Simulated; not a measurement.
# Charge state +1 of Sb_N in AlN (F-43m)

Aim: the structure, spin and electronic states of Sb_N in AlN (F-43m) with charge +1. The model is a cell of 54 host atoms with 1 N taken out and 1 Sb put in.

Main program and level: unnamed code; plane-wave PAW DFT, r2SCAN; relaxation and single points of a defect supercell at fixed charge in a uniform background.

## 1. Set-up

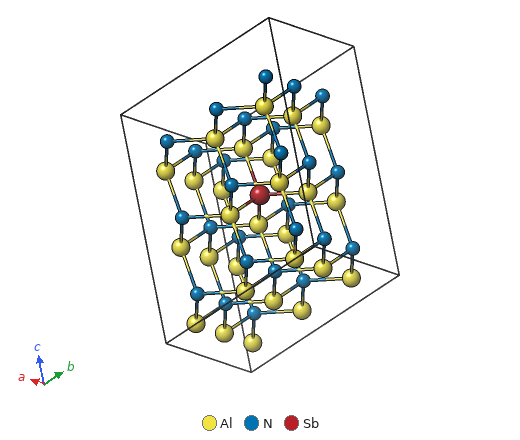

The cell as given, slightly off an axis (aluminium yellow, nitrogen blue, antimony red).

The cell holds 54 atoms: 27 Al, 26 N and 1 Sb. Cell: a = 9.269 Å, b = 9.269 Å, c = 9.269 Å, α = 60.0°, β = 60.0°, γ = 60.0°. It derives from AlN (space group F-43m). Nearest the centre at fractional (0.417, 0.417, 0.417): Sb28 at 0.00 Å, Al29 at 1.89 Å, Al33 at 1.89 Å, Al45 at 1.89 Å, Al27 at 1.89 Å, N44 at 3.09 Å, N34 at 3.09 Å, N32 at 3.09 Å. The cell carries charge +1.

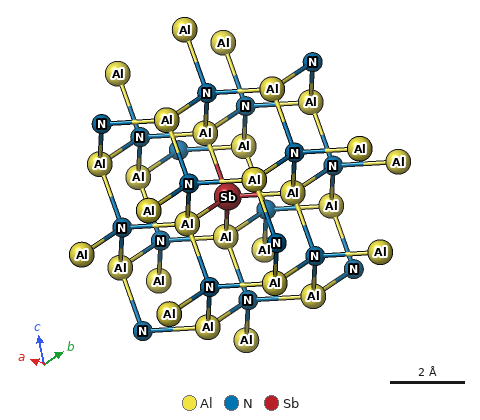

The atoms within 5 Å of the centre.

Coordinates:

```xyz
54
Lattice="0.0000 6.5542 6.5542 6.5542 0.0000 6.5542 6.5542 6.5542 0.0000" Properties=species:S:1:pos:R:3 pbc="T T T"
Al    0.0000    0.0000    0.0000
N     1.0924    1.0924    1.0924
Al    2.1847    2.1847    0.0000
N     3.2771    3.2771    1.0924
Al    4.3695    4.3695    0.0000
N     5.4618    5.4618    1.0924
Al    2.1847    0.0000    2.1847
N     3.2771    1.0924    3.2771
Al    4.3695    2.1847    2.1847
N     5.4618    3.2771    3.2771
Al    6.5542    4.3695    2.1847
N     7.6466    5.4618    3.2771
Al    4.3695    0.0000    4.3695
N     5.4618    1.0924    5.4618
Al    6.5542    2.1847    4.3695
N     7.6466    3.2771    5.4618
Al    8.7389    4.3695    4.3695
N     9.8313    5.4618    5.4618
Al    0.0000    2.1847    2.1847
N     1.0924    3.2771    3.2771
Al    2.1847    4.3695    2.1847
N     3.2771    5.4618    3.2771
Al    4.3695    6.5542    2.1847
N     5.4618    7.6466    3.2771
Al    2.1847    2.1847    4.3695
N     3.2771    3.2771    5.4618
Al    4.3695    4.3695    4.3695
Sb    5.4618    5.4618    5.4618
Al    6.5542    6.5542    4.3695
N     7.6466    7.6466    5.4618
Al    4.3695    2.1847    6.5542
N     5.4618    3.2771    7.6466
Al    6.5542    4.3695    6.5542
N     7.6466    5.4618    7.6466
Al    8.7389    6.5542    6.5542
N     9.8313    7.6466    7.6466
Al    0.0000    4.3695    4.3695
N     1.0924    5.4618    5.4618
Al    2.1847    6.5542    4.3695
N     3.2771    7.6466    5.4618
Al    4.3695    8.7389    4.3695
N     5.4618    9.8313    5.4618
Al    2.1847    4.3695    6.5542
N     3.2771    5.4618    7.6466
Al    4.3695    6.5542    6.5542
N     5.4618    7.6466    7.6466
Al    6.5542    8.7389    6.5542
N     7.6466    9.8313    7.6466
Al    4.3695    4.3695    8.7389
N     5.4618    5.4618    9.8313
Al    6.5542    6.5542    8.7389
N     7.6466    7.6466    9.8313
Al    8.7389    8.7389    8.7389
N     9.8313    9.8313    9.8313
```

Known beforehand: the electronic dielectric constant, 4.64, and the static one, 8.51, computed on the host (DFPT, PBEsol, on the r2SCAN cell), and a cell off the functional's own equilibrium shifts the ionic part.

The cell's shortest repeat is 9.3 Å.

The total moment is held at 1 μB.

## 2. Relaxing the atoms, r2SCAN

Each atom starts 0.05 Å or so off its site in a random direction: a symmetric start keeps its symmetry, and would miss off-centre moves and Jahn–Teller distortions. Forces are taken at one point at (¼, ¼, ¼). The cell holds 1 electron fewer than the neutral one, with a uniform background that keeps it neutral on the whole. The electron count is odd, so at least one spin is unpaired; this run locks the moment at 1 μB.

qp1_M1.relax/input.yaml reads:

```yaml
crystal:
  lattice:
    - [0.0, 6.55418986, 6.55418986]
    - [6.55418986, 0.0, 6.55418986]
    - [6.55418986, 6.55418986, 0.0]
  atoms:
    - { symbol: Al, position: [0.0, 0.0, 0.0] }
    - { symbol: "N", position: [0.08333333, 0.08333333, 0.08333333] }
    - { symbol: Al, position: [0.0, 0.0, 0.33333333] }
    - { symbol: "N", position: [0.08333333, 0.08333333, 0.41666667] }
    - { symbol: Al, position: [0.0, 0.0, 0.66666667] }
    - { symbol: "N", position: [0.08333333, 0.08333333, 0.75] }
    - { symbol: Al, position: [0.0, 0.33333333, 0.0] }
    - { symbol: "N", position: [0.08333333, 0.41666667, 0.08333333] }
    - { symbol: Al, position: [0.0, 0.33333333, 0.33333333] }
    - { symbol: "N", position: [0.08333333, 0.41666667, 0.41666667] }
    - { symbol: Al, position: [0.0, 0.33333333, 0.66666667] }
    - { symbol: "N", position: [0.08333333, 0.41666667, 0.75] }
    - { symbol: Al, position: [0.0, 0.66666667, 0.0] }
    - { symbol: "N", position: [0.08333333, 0.75, 0.08333333] }
    - { symbol: Al, position: [0.0, 0.66666667, 0.33333333] }
    - { symbol: "N", position: [0.08333333, 0.75, 0.41666667] }
    - { symbol: Al, position: [0.0, 0.66666667, 0.66666667] }
    - { symbol: "N", position: [0.08333333, 0.75, 0.75] }
    - { symbol: Al, position: [0.33333333, 0.0, 0.0] }
    - { symbol: "N", position: [0.41666667, 0.08333333, 0.08333333] }
    - { symbol: Al, position: [0.33333333, 0.0, 0.33333333] }
    - { symbol: "N", position: [0.41666667, 0.08333333, 0.41666667] }
    - { symbol: Al, position: [0.33333333, 0.0, 0.66666667] }
    - { symbol: "N", position: [0.41666667, 0.08333333, 0.75] }
    - { symbol: Al, position: [0.33333333, 0.33333333, 0.0] }
    - { symbol: "N", position: [0.41666667, 0.41666667, 0.08333333] }
    - { symbol: Al, position: [0.33333333, 0.33333333, 0.33333333] }
    - { symbol: Sb, position: [0.41666667, 0.41666667, 0.41666667] }
    - { symbol: Al, position: [0.33333333, 0.33333333, 0.66666667] }
    - { symbol: "N", position: [0.41666667, 0.41666667, 0.75] }
    - { symbol: Al, position: [0.33333333, 0.66666667, 0.0] }
    - { symbol: "N", position: [0.41666667, 0.75, 0.08333333] }
    - { symbol: Al, position: [0.33333333, 0.66666667, 0.33333333] }
    - { symbol: "N", position: [0.41666667, 0.75, 0.41666667] }
    - { symbol: Al, position: [0.33333333, 0.66666667, 0.66666667] }
    - { symbol: "N", position: [0.41666667, 0.75, 0.75] }
    - { symbol: Al, position: [0.66666667, 0.0, 0.0] }
    - { symbol: "N", position: [0.75, 0.08333333, 0.08333333] }
    - { symbol: Al, position: [0.66666667, 0.0, 0.33333333] }
    - { symbol: "N", position: [0.75, 0.08333333, 0.41666667] }
    - { symbol: Al, position: [0.66666667, 0.0, 0.66666667] }
    - { symbol: "N", position: [0.75, 0.08333333, 0.75] }
    - { symbol: Al, position: [0.66666667, 0.33333333, 0.0] }
    - { symbol: "N", position: [0.75, 0.41666667, 0.08333333] }
    - { symbol: Al, position: [0.66666667, 0.33333333, 0.33333333] }
    - { symbol: "N", position: [0.75, 0.41666667, 0.41666667] }
    - { symbol: Al, position: [0.66666667, 0.33333333, 0.66666667] }
    - { symbol: "N", position: [0.75, 0.41666667, 0.75] }
    - { symbol: Al, position: [0.66666667, 0.66666667, 0.0] }
    - { symbol: "N", position: [0.75, 0.75, 0.08333333] }
    - { symbol: Al, position: [0.66666667, 0.66666667, 0.33333333] }
    - { symbol: "N", position: [0.75, 0.75, 0.41666667] }
    - { symbol: Al, position: [0.66666667, 0.66666667, 0.66666667] }
    - { symbol: "N", position: [0.75, 0.75, 0.75] }
  host:
    repeats: [3, 3, 3]
    atoms:
      - { symbol: Al, position: [0.0, 0.0, 0.0] }
      - { symbol: "N", position: [0.25, 0.25, 0.25] }
total_charge: 1
basis:
  ecutwfc: 500
  xc_grid: 2
hamiltonian:
  xc: r2scan
  pseudopotentials: { kind: paw, paw: { folder: soft_1 } }
kpoints:
  mp_grid: { grid: [1, 1, 1], shift: [0.25, 0.25, 0.25] }
magnetization:
  spin_polarized: true
  initial_magnetization: 1
  spin_locking: { lock_magnetization: hard }
scf:
  occupations: { method: fixed }
  max_iter: 80
output:
  forces: true
  charged_corrections:
    epsilon: 4.64
    static_epsilon: 8.51
    defect_position: [0.416667, 0.416667, 0.416667]
relax:
  f_tol: 0.02
  max_steps: 80
  random_displacement: { amplitude: 0.05, seed: 4597 }
checkpoint:
  write: "../qp1_M1.relax.run"
  compress: false
  write_wavefunctions: true
  write_every: 100000
```

Started as:

```console
$ dft run input.yaml --threads 4 --pin off --max-ram 7536MiB --backend cpu --events-out ev --progress --plain --runs-dir out
```

Numbers of over 12 decimals in the logs are rounded to 6 here.

The program printed:

```text
[... repeated set-up lines and file paths are left out, and long positions are rounded to six places ...]
Warning: This run holds its total moment fixed (magnetization.spin_locking.lock_magnetization: hard) and mixes its density by anderson or broyden (scf.mixing.algorithm, typed or taken by auto). [...]
Engine: dft, aarch64-unknown-linux-gnu
Pseudopotentials: kind: paw
Pseudopotential: Al, paw, valence charge 3, recommended cutoff 500 eV (meta_gga), soft_1/Al.paw
Pseudopotential: N, paw, valence charge 5, recommended cutoff 500 eV (meta_gga), soft_1/N.paw
Pseudopotential: Sb, paw, valence charge 15, recommended cutoff 500 eV (meta_gga), soft_1/Sb.paw
Functional definition: r2SCAN
  parameter k0 = 0.174
  parameter k1 = 0.065
  parameter a1 = 4.9479
  exchange = r2scan_x(k0 = k0, k1 = k1, a1 = a1)
  correlation = r2scan_c
Crystal: 54 atoms, lattice volume = 563.102 Å³
Basis set: ecut = 500 eV, 14331 PW (Γ), exchange–correlation on 144×144×144 points (8 copies of the dense FFT grid, shifted against one another)
Bands: 167, of which v1, the nominal top of the filled ones, is band 113 counted from 1 (112 counted from 0)
Symmetry: 1 space group operations
k-points: 1
Non-local potential: Al, projectors of the file, l = 0: 2, l = 1: 2, l = 2: 1
Non-local potential: N, projectors of the file, l = 0: 2, l = 1: 2, l = 2: 1
Non-local potential: Sb, projectors of the file, l = 0: 2, l = 1: 2, l = 2: 2, l = 3: 1
PAW form: soft (Blöchl's): semilocal exchange-correlation on the pseudo side does not see the compensation charge
PAW frozen core: Al, regenerated for the run's functional (the file was generated under x = pbe(κ = 0.804, μ = 0.219515), c = pbe(β = 0.066725))
PAW frozen core: N, regenerated for the run's functional (the file was generated under x = pbe(κ = 0.804, μ = 0.219515), c = pbe(β = 0.066725))
PAW frozen core: Sb, regenerated for the run's functional (the file was generated under x = pbe(κ = 0.804, μ = 0.219515), c = pbe(β = 0.066725))
PAW one-centre angular grid: Al, 302 points (default); XC on 160 Gauss nodes
PAW one-centre angular grid: N, 302 points (default); XC on 160 Gauss nodes
PAW one-centre angular grid: Sb, 590 points (default); XC on 160 Gauss nodes
Initial density: superposition of atomic densities (chi_scale 0.1, normalization cell, long waves kept (reshape's long-wave potential 0.30 eV rms))
Starting moments: Σ|m| = 1 μB on 54 of 54 sites
Initial wavefunctions: pseudopotential atomic-orbital guess
Functional: x = r2scan, c = r2scan; τ floored in thin density (d = 2e-4 eV/Å³)
SCF iter   1: F=—  HF=-31191.148010 eV  |F-HF|=—  |Δ(HF+E_count)|=         —  Δρ=6.86e-2 (↑6.86e-2 ↓6.77e-2)  dr2=1.29e2  dr2_τ=3.63e0  dr2_m=8.86e-2  M=1.000 μB ∫|m|=1.008 μB  β_m=1.20  ethr=3.10e-3  ⟨swp⟩=5.0  Hψ=1092  notcnv=0  defer=102
preconditioner: auto → Resta (q_TF=auto, 2.341 Å⁻¹)  ε∞=3.3  [insulator: Δε(μ)=0.114 eV  Ē_g=15.080 eV  n_scr=112 (ndim 8)  ℏωp=22.9 eV  f_vac=0.000  ε∞_Penn≈3.3]
spin=Collinear: Resta preconditioning applied to the charge; magnetization (m = ρ↑ − ρ↓) channel mixes plain (no charge-response kernel on spin).
SCF iter   2: F=—  HF=-31166.026152 eV  |F-HF|=—  |Δ(HF+E_count)|=    2.51e1  Δρ=3.57e-2 (↑3.57e-2 ↓3.54e-2)  dr2=3.63e1  dr2_τ=2.87e-1  dr2_m=2.95e-3  M=1.000 μB ∫|m|=1.154 μB  β_m=1.20  ethr=3.10e-3  ⟨swp⟩=3.0  Hψ=579  notcnv=0  defer=104  κ⁻¹=1.0e0(r=1)
SCF iter   3: F=—  HF=-31161.752556 eV  |F-HF|=—  |Δ(HF+E_count)|=    4.27e0  Δρ=1.82e-2 (↑1.79e-2 ↓1.82e-2)  dr2=5.51e0  dr2_τ=4.81e-2  dr2_m=1.37e-2  M=1.000 μB ∫|m|=1.215 μB  β_m=1.20  ethr=3.10e-3  ⟨swp⟩=3.0  Hψ=460  notcnv=0  defer=104  κ⁻¹=6.2e-2(r=2)
SCF iter   4: F=—  HF=-31162.052324 eV  |F-HF|=—  |Δ(HF+E_count)|=   3.00e-1  Δρ=1.20e-2 (↑1.18e-2 ↓1.20e-2)  dr2=1.73e0  dr2_τ=2.65e-2  dr2_m=2.64e-2  M=1.000 μB ∫|m|=1.189 μB  β_m=1.20  ethr=2.45e-3  ⟨swp⟩=3.0  Hψ=368  notcnv=0  defer=103  κ⁻¹=2.1e-2(r=3)
SCF iter   5: F=—  HF=-31162.204612 eV  |F-HF|=—  |Δ(HF+E_count)|=   1.52e-1  Δρ=5.69e-3 (↑5.69e-3 ↓5.65e-3)  dr2=4.22e-1  dr2_τ=6.08e-3  dr2_m=2.12e-3  M=1.000 μB ∫|m|=1.178 μB  β_m=1.20  ethr=7.67e-4  ⟨swp⟩=2.5  Hψ=405  notcnv=0  defer=105  κ⁻¹=4.4e-3(r=4)
SCF iter   6: F=—  HF=-31162.236389 eV  |F-HF|=—  |Δ(HF+E_count)|=   3.18e-2  Δρ=1.99e-3 (↑1.99e-3 ↓1.99e-3)  dr2=6.99e-2  dr2_τ=8.71e-4  dr2_m=8.75e-4  M=1.000 μB ∫|m|=1.170 μB  β_m=1.20  ethr=1.88e-4  ⟨swp⟩=2.5  Hψ=381  notcnv=0  defer=105  κ⁻¹=1.2e-3(r=5)
SCF iter   7: F=—  HF=-31162.247029 eV  |F-HF|=—  |Δ(HF+E_count)|=   1.06e-2  Δρ=8.20e-4 (↑7.35e-4 ↓8.20e-4)  dr2=1.10e-2  dr2_τ=1.57e-4  dr2_m=3.34e-4  M=1.000 μB ∫|m|=1.169 μB  β_m=1.20  ethr=3.11e-5  ⟨swp⟩=3.5  Hψ=436  notcnv=0  defer=105  κ⁻¹=2.0e-4(r=6)
SCF iter   8: F=—  HF=-31162.249268 eV  |F-HF|=—  |Δ(HF+E_count)|=   2.24e-3  Δρ=7.32e-4 (↑3.94e-4 ↓7.32e-4)  dr2=6.96e-3  dr2_τ=6.05e-5  dr2_m=3.53e-4  M=1.000 μB ∫|m|=1.165 μB  β_m=1.20  ethr=4.91e-6  ⟨swp⟩=3.0  Hψ=461  notcnv=0  defer=105  κ⁻¹=3.3e-5(r=7)
SCF iter   9: F=—  HF=-31162.249019 eV  |F-HF|=—  |Δ(HF+E_count)|=   2.49e-4  Δρ=6.27e-4 (↑3.73e-4 ↓6.27e-4)  dr2=5.75e-3  dr2_τ=3.91e-5  dr2_m=1.87e-4  M=1.000 μB ∫|m|=1.165 μB  β_m=1.20  ethr=3.09e-6  ⟨swp⟩=1.0  Hψ=287  notcnv=0  defer=104  κ⁻¹=2.0e-6(r=8)
[...]
relax step   7: F+E_penalty+E_count = -31178.00686480 eV  Δ(F+E_penalty+E_count) = +2.808e-3 eV  max|allowed force component| = 9.211e-2 eV/Å  Δτ_max = 0.0120 Å  (11 SCF iters, rejected (line search))
[...]
relax step   8: F+E_penalty+E_count = -31178.00985969 eV  Δ(F+E_penalty+E_count) = -1.870e-4 eV  max|allowed force component| = 7.826e-3 eV/Å  Δτ_max = 0.0039 Å  (11 SCF iters, accepted)
NSCF: frozen V_eff on 1 k-points
the band table was solved once a step of the walk had ended and its energy, with any forces and stress, was formed, with the checks that follow a solve (1987 applications of the Hamiltonian). They found nothing against the state; [...]
iter 1 solved again at ethr=1.32e-12 eV; its pass at ethr=3.10e-3 eV (dr2=2.96e-9 eV) is discarded
SCF iter   1: F=—  HF=-31178.009860 eV  |F-HF|=—  |Δ(HF+E_count)|=         —  Δρ=4.23e-7 (↑4.05e-7 ↓4.23e-7)  dr2=2.96e-9  dr2_τ=3.15e-11  dr2_m=1.80e-10  M=1.000 μB ∫|m|=1.201 μB  β_m=1.20  ethr=1.32e-12  ⟨swp⟩=2.5  Hψ=1154  notcnv=0
SCF iter   2: F=-31178.009860 eV  HF=-31178.009860 eV  |F-HF|=3.06e-10  |Δ(HF+E_count)|=   1.15e-9  Δρ=3.21e-7 (↑2.66e-7 ↓3.21e-7)  dr2=1.83e-9  dr2_τ=1.15e-11  dr2_m=3.96e-11  M=1.000 μB ∫|m|=1.201 μB  ethr=1.31e-12  ⟨swp⟩=3.0  Hψ=730  notcnv=0
SCF 9 converged in 2 iterations: F = -31178.009860 eV  dr2 = 1.83e-9
NSCF: frozen V_eff on 1 k-points
the band table was solved once a step of the walk had ended and its energy, with any forces and stress, was formed, with the checks that follow a solve (1293 applications of the Hamiltonian). They found nothing against the state; [...]
SCF converged after 2 iterations
Stability not checked: this state was not tested for a lower state beside it, because the mixer in use, unlike msr1, does not test its closes by its own steps (another_mixer; see scf.mixing.algorithm and scf.lower_state_search)
Magnetization: 1.0000 μB (113.0000 up, 112.0000 down)
Absolute magnetization: 1.2045 μB (∫|ρ↑−ρ↓|, with the PAW one-centre terms)
Spin contamination: 0.0059 ħ² per cell (⟨S²⟩ above its minimum at these occupations)
Per-site moments (μB) at R_I (Å): [(-3.1442629030408637e-6, 0.779191), (-0.00180259, 0.777106), (-7.609724792101316e-5, 0.750141), [... 51 left out ...]
Free energy (F): -31178.009860 eV
Harris-Foulkes:  -31178.009860 eV  (|F-HF|=3.06e-10)
Internal energy: -31178.009860 eV  (E = F + TS)
E sigma→0 (E₀):  -31178.009860 eV
Fermi energy:    9.037683 (↑ 8.885130, ↓ 9.037683) eV
--- Per-component energies (eV) ---
  E_band       = 235.415479
  E_kinetic    = 4322.297302
  E_local      = -7148.253573  (includes V_loc(G=0)·N_el)
  E_nonlocal   = 1541.154007
  E_hartree    = 2784.297667
  E_xc         = -2632.641931
  E_vxc        = -3194.767603  (∫ρ·V_xc dr)
  E_paw        = -20778.946217  (= ΣΔE_a)
  E_vpaw       = -1023.551551  (= ΣTr[D̂ρ^β])
  E_aug_tail   = -0.000071  (compensation charges beyond the density's cutoff)
  E_vtau       = 169.941585  (kinetic-family band-sum trace: ∫τ·v_τ [+ j·A + Jᵃ·Aᵃ] dr)
  E_ewald      = -9264.031497
  E_core_change = -1.885547  (= ΣΔE_core)
  E_smearing   = -0.000000  (= −TS)
  E_closure    = -0.000000  (closes the sum)
  E_deformation_potential = 17.808552  (in the stress; not in F)
  Σ components = -31178.009860   (vs F -31178.009860, Δ=0.00e0)
--- Forces (eV/Å), atoms counted from 1 ---
  atom   1  Al    -0.00253241    -0.00182724    -0.00073816
  atom   2  N      0.00111908    -0.00053045    -0.00084293
  [... 13 atoms left out ...]
  atom  16  N      0.00133176    -0.00026384     0.00054241
  [... 10 atoms left out ...]
  atom  27  Al    -0.00049090     0.00293242    -0.00326822
  atom  28  Sb     0.00340634    -0.00001312    -0.00349438
  atom  29  Al    -0.00637161    -0.00306071    -0.00060160
  atom  30  N      0.00167649    -0.00037804    -0.00250253
  [... 1 atom left out ...]
  atom  32  N     -0.00243928    -0.00141266    -0.00061696
  atom  33  Al    -0.00062872     0.00050325    -0.00027656
  atom  34  N      0.00356839     0.00050975    -0.00008349
  [... 10 atoms left out ...]
  atom  45  Al    -0.00127500     0.00770474    -0.00024917
  atom  46  N      0.00071924     0.00144160     0.00055679
  [... 8 atoms left out ...]
  max |Σ_I F_I| component: 8.12e-3 eV/Å
--- Charged-cell corrections in eV (Makov–Payne, q = +1.000 e, ε = 8.510) ---
  F (periodic)     = -31178.009860  (uncorrected; the corrections below are reported, never added to it)
  E_corr1          = +0.295917  (monopole, q²α_M/2εL)
  F Makov-Payne    = -31177.713943  (F + E_corr1; no measured alignment; for a localised charge, not one spread in a band: unchecked)
  no potential alignment in this run, which stands beside a crystal: run the host's input off dft write-host-input, and read the two finished runs by dft place-levels (neither reads a slab, a wire or a sheet, whose cell leaves a vacuum)
--- Band table (eV) ---
  k-point 0 ↑: bands = ["-19.4098", "-19.3207", "-19.2923", "-19.1122", [... 159 left out ...] "18.8709", "19.0176", "19.0309", "19.0576"]
  k-point 0 ↓: bands = ["-19.2849", "-19.2240", "-19.1951", "-19.0991", [... 159 left out ...] "18.9069", "19.0333", "19.0524", "19.0772"]
--- Relaxed structure (8 steps of the walk, 7 accepted, 0 SCFs on fresh bases) ---
  F+E_penalty+E_count = -31178.00985969 eV   max|allowed force component| = 7.826e-3 eV/Å
  atoms:
    - { symbol: Al, position: [-0.000554, -0.001088, 0.000117] }
    - { symbol: N, position: [0.084282, 0.083234, 0.083205] }
    [... 13 atoms left out ...]
    - { symbol: N, position: [0.071986, 0.758293, 0.419180] }
    [... 10 atoms left out ...]
    - { symbol: Al, position: [0.313230, 0.312979, 0.313793] }
    - { symbol: Sb, position: [0.419440, 0.416818, 0.408947] }
    - { symbol: Al, position: [0.315489, 0.317739, 0.723274] }
    - { symbol: N, position: [0.418777, 0.418316, 0.756168] }
    [... 1 atom left out ...]
    - { symbol: N, position: [0.416459, 0.755177, 0.079588] }
    - { symbol: Al, position: [0.309353, 0.723836, 0.321712] }
    - { symbol: N, position: [0.417348, 0.757916, 0.418322] }
    [... 10 atoms left out ...]
    - { symbol: Al, position: [0.725039, 0.309706, 0.319404] }
    - { symbol: N, position: [0.759169, 0.416491, 0.417804] }
    [... 8 atoms left out ...]
```

The job ended after 2.7 min (4 threads of Arm Neoverse V2, shared host; peak memory 1.9 GiB).

(Continued in part 2 of 2.)

[Logs are printed without paths, hosts, clocks, repeated set-up lines and the standing remarks that a program may print on its own settings, such as how far it seeks lower states.]

[Hosts, paths, dates, database ids (printed as entryN), source tags and the programs' standing remarks are cut or masked in the printed files.]

[A defect's name tells the site on which it was built; relaxed atoms can leave that site.]

[For some hosts the program warned that the k-mesh of the response run may be too coarse for force constants and the static dielectric constant; such warnings are not shown here.]
